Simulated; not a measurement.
# RbCaBr3 (Cm): Wannier functions of the valence bands, by script

Aim: Wannier functions of the valence bands, for RbCaBr3 (Cm), run from a script.

All numbers are computed with the Python package of the program. Level of theory: DFT LDA, plane waves, PAW.

## (1) The structure

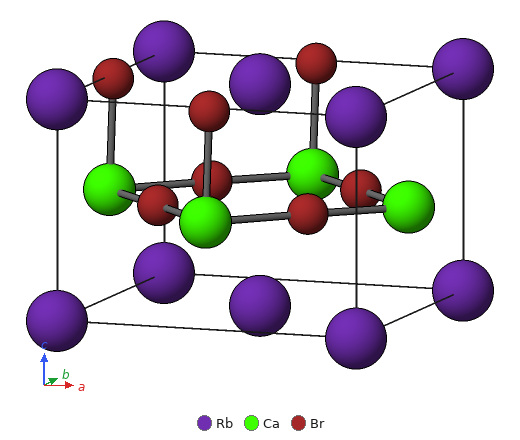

The starting structure, viewed slightly off an axis; rubidium purple, calcium green, bromine red. The cell is the conventional one. Atoms on cell faces are repeated.

No structure file is read: the coordinates are typed or built in the script.

## (2) The code

Input file wannier.py:

```python
"""Localising the top valence bands of RbCaBr3."""

from pathlib import Path

import dft as az
import tomllib

system = (
    az.Lattice.of((4.060041, -4.061888, 0.0), (4.060041, 4.061888, 0.0), (-0.00883, 0.0, 5.740419))
    .atom("Rb", (0.998364, 0.998364, 0.998102))
    .atom("Ca", (0.495148, 0.495148, 0.483013))
    .atom("Br", (0.495605, 0.998461, 0.485819))
    .atom("Br", (0.507701, 0.507701, 0.983957))
    .atom("Br", (0.998461, 0.495605, 0.485819))
)

calculation = system.calculation()
calculation = calculation.functional("lda").basis(19 * az.Ha)
calculation = calculation.kpoints(3, 3, 3)
calculation = calculation.occupations("fixed").wannier(mesh=(2, 2, 2), projections=[az.TrialShell("Br", "p")], minimise=True)
res = calculation.run(threads=1, pin="off", runs_dir="w90")
spreads = tomllib.loads(Path(res.output_folder, "results", "wannier.spreads.toml").read_text())
print("converged:", spreads["converged"], "in", spreads["n_iter"], "steps; least projectability", round(spreads["least_projectability"], 3))
print("invariant, diagonal, off-diagonal spread (A^2):", *(round(spreads[k], 4) for k in ("omega_i_ang2", "omega_d_ang2", "omega_od_ang2")))
for function in spreads["wannier"]:
    print("centre", [round(v, 3) for v in function["r"]], "spread", round(function["spread"], 4))
```

## (3) The calls as engine input

The engine receives this input:

```yaml
crystal:
  lattice:
    - [4.060041, -4.061888, 0.0]
    - [4.060041, 4.061888, 0.0]
    - [-0.00883, 0.0, 5.740419]
  atoms:
    - { symbol: Rb, position: [0.998364, 0.998364, 0.998102] }
    - { symbol: Ca, position: [0.495148, 0.495148, 0.483013] }
    - { symbol: Br, position: [0.495605, 0.998461, 0.485819] }
    - { symbol: Br, position: [0.507701, 0.507701, 0.983957] }
    - { symbol: Br, position: [0.998461, 0.495605, 0.485819] }
basis:
  ecutwfc: 517.016338673772
kpoints:
  mp_grid:
    grid: [3, 3, 3]
hamiltonian:
  xc: lda
scf:
  occupations:
    method: fixed
output:
  wannier:
    kmesh: [2, 2, 2]
    projections:
      - { species: Br, l: p }
    minimise: true
```

## (4) Launch

Run with:

```console
python wannier.py
```

Output:

```text
converged: True in 21 steps; least projectability 0.939
invariant, diagonal, off-diagonal spread (A^2): 14.6036 0.0001 0.0773
centre [6.065, 2.047, 2.786] spread 1.6302
centre [6.065, -2.047, 2.786] spread 1.6302
centre [6.063, 2.045, 2.785] spread 1.6307
centre [6.063, -2.045, 2.785] spread 1.6307
centre [4.112, -0.002, 5.651] spread 1.6307
centre [4.112, 0.002, 5.651] spread 1.6307
centre [6.063, 2.044, 2.787] spread 1.6324
centre [6.063, -2.044, 2.787] spread 1.6324
centre [4.107, 0.0, 5.649] spread 1.6331
```

Wall time 4.4 s (1 thread of AMD EPYC 9R45 (Zen 5), shared host); peak memory 0.45 GiB.

Lines on the test bed's own set-up are left out of the output.

## (5) Size and end state of the run

From the engine's report, whether the script printed it or not:

| item | value |
| --- | --- |
| SCF cycles in all | 6 |
| k-points solved | 10 |
| plane waves | 5041 |
| bands | 25 |
| valence electrons | 40 |
| free energy (eV) | -13034.39039 |
| Fermi level (eV) | 1.169 |
| lowest empty less highest filled level on the mesh, by band count (eV) | 3.820 |

## (6) Summary of results

| quantity | value |
| --- | --- |
| free energy | -13034.3904 eV (-2606.8781 eV/atom) |
| gap on the mesh | 3.82 eV |
| invariant spread of the Wannier set | 14.6036 Å² |

In words: On the mesh the gap is 3.82 eV; the true edges may lie between its points. Semilocal functionals usually give gaps below the measured ones. This cell is a computed structure, which may not be the phase found in nature.
